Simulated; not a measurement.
# What the image correction does: Se_F–Ge_Y in YF₃

A pair of Se on an F site and Ge on a Y site (Se_F–Ge_Y) in YF₃ (Pnma), in a supercell of 64 atoms. The energies are PBEsol results of an electronic-structure code. The same total energies are turned into formation energies twice: with the image charges screened by the host's static dielectric constant, and with no screening of the image charge.

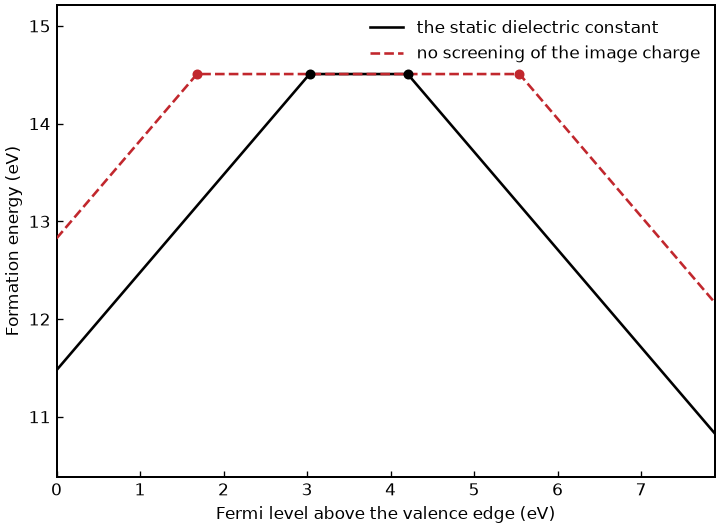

| charge state | static dielectric constant (eV) | no screening of the image charge (eV) | difference (eV) |
| --- | --- | --- | --- |
| +1 | 11.48 | 12.83 | 1.35 |
| 0 | 14.51 | 14.51 | 0.00 |
| −1 | 18.71 | 20.05 | 1.34 |

The image correction then takes the full Coulomb energy of point charges in vacuum; the state +1 shifts up by 1.35 eV, while the neutral one stays. ε(+1/0) moves from 3.03 to 1.68 eV above the valence edge. Energies are for the Fermi level at the valence edge, with pure elements as references.

Unless a measurement is named, the values are calculated.

Wall times in the study that this comes from, which may hold more runs than are used here, all on 4 threads of Arm Neoverse V2, shared host:

| run | level | formula | atoms | charge | k-mesh | cutoff | wall time |
| --- | --- | --- | --- | --- | --- | --- | --- |
| cell relaxation | PBEsol | YF3 | 16 | 0 | 5×4×7 | 420 eV | 48 s |
| DFPT phonons | PBEsol | YF3 | 16 | 0 | 4×4×6 | 420 eV | 6.9 min |
| relaxation of atoms | PBEsol, spin-polarised | Y15GeSeF47 | 64 | -1 | 1×1×1 | 420 eV | 2.7 min |
| relaxation of atoms | PBEsol | Y15GeSeF47 | 64 | 0 | 1×1×1 | 420 eV | 100 s |
| relaxation of atoms | PBEsol, spin-polarised | Y15GeSeF47 | 64 | +1 | 1×1×1 | 420 eV | 2.3 min |
| relaxation of atoms and bands | PBEsol | YF3 | 32 | 0 | 1×1×2 | 420 eV | 4.1 min |
| SCF and fields at the nuclei, from a saved state | PBEsol, spin-polarised | Y15GeSeF47 | 64 | -1 | 2×2×2 | 420 eV | 2.7 min |
| SCF, from a saved state | PBEsol | Y15GeSeF47 | 64 | 0 | 2×2×2 | 420 eV | 64 s |
| SCF and fields at the nuclei, from a saved state | PBEsol, spin-polarised | Y15GeSeF47 | 64 | +1 | 2×2×2 | 420 eV | 2 min |
| SCF and bands | PBEsol | YF3 | 32 | 0 | 2×2×4 | 420 eV | 3.5 min |
| place-levels (post-processing) | PBEsol | Y15GeSeF47 | 64 | 0 | – | – | 0.18 s |
| place-levels (post-processing) (altered settings) | PBEsol | Y15GeSeF47 | 64 | 0 | – | – | 0.18 s |

Each time is that of one step. Some steps read the files of earlier runs, which need not all be listed here.
